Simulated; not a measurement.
System: CsPbBr3, space group Pm-3m.

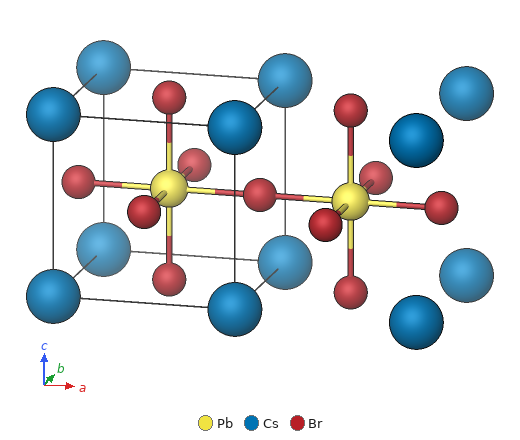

The structure (lead yellow, caesium blue, bromine red). 2×1×1 cells are drawn. Some periodic images of atoms are drawn too.

```xyz
5
Lattice="5.8700 0.0000 0.0000 0.0000 5.8700 0.0000 0.0000 0.0000 5.8700" Properties=species:S:1:pos:R:3 pbc="T T T"
Pb    2.9350    2.9350    2.9350
Cs    0.0000    0.0000    0.0000
Br    2.9350    2.9350    0.0000
Br    2.9350    0.0000    2.9350
Br    0.0000    2.9350    2.9350
```

Level of theory: DFT, r2SCAN, plane-wave PAW, default files, scalar-relativistic, independent-particle optical response without local fields. Run with response mesh 4×4×4, line width 0.1 eV, scissors 2 eV, cutoff 500 eV, fixed occupations. Excitons and phonon-assisted transitions are missing, and so are local fields.

Q: What does the calculation give for the Im ε against photon energy?

Light drives vertical transitions, so the absorption sets in only above the least direct gap, 3.89 eV, apart from the broadening. The most distinct maxima of the Im ε, any direction lie at 6.45, 9.80 and 12.60 eV, the highest at 6.45 eV. It passes 3 % of its top at 3.9 eV.

The Im ε, any direction has structure finer than the step of the table below, so its rows give means over 1 eV, whole bins alone (the curve runs from 0 to 14 eV). Peaks (eV: height): 6.5: 4.66, 9.8: 4.23, 12.6: 3.59.

The Im ε, any direction by photon energy; means over each step:

| photon energy (eV) | Im ε, any direction |
| --- | --- |
| 3 | 0 |
| 4 | 0.442 |
| 5 | 2.48 |
| 6 | 4.00 |
| 7 | 3.58 |
| 8 | 2.22 |
| 9 | 2.21 |
| 10 | 3.32 |
| 11 | 1.92 |
| 12 | 2.19 |
| 13 | 2.56 |

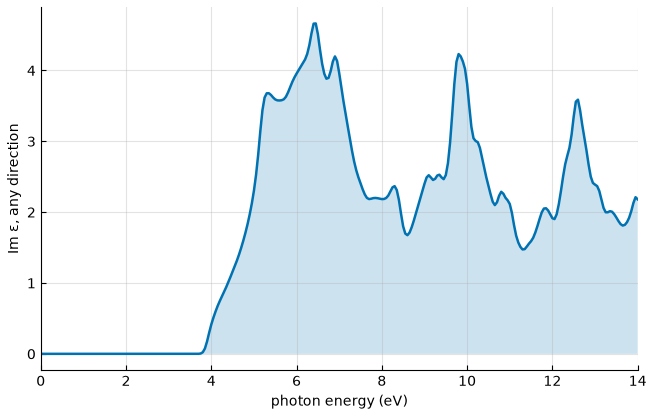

Im ε, any direction, plotted against photon energy.

The run (SCF and optical response, r2SCAN, CsPbBr3, 5 atoms, k-mesh 4×4×4, cutoff 500 eV, dense mesh 4×4×4) took 25 s on 4 threads of Arm Neoverse V2, shared host.

[Logs are printed without paths, hosts, clocks, repeated set-up lines and the standing remarks that a program may print on its own settings, such as how far it seeks lower states.]

[Hosts, paths, dates, database ids (printed as entryN), source tags and the programs' standing remarks are cut or masked in the printed files.]
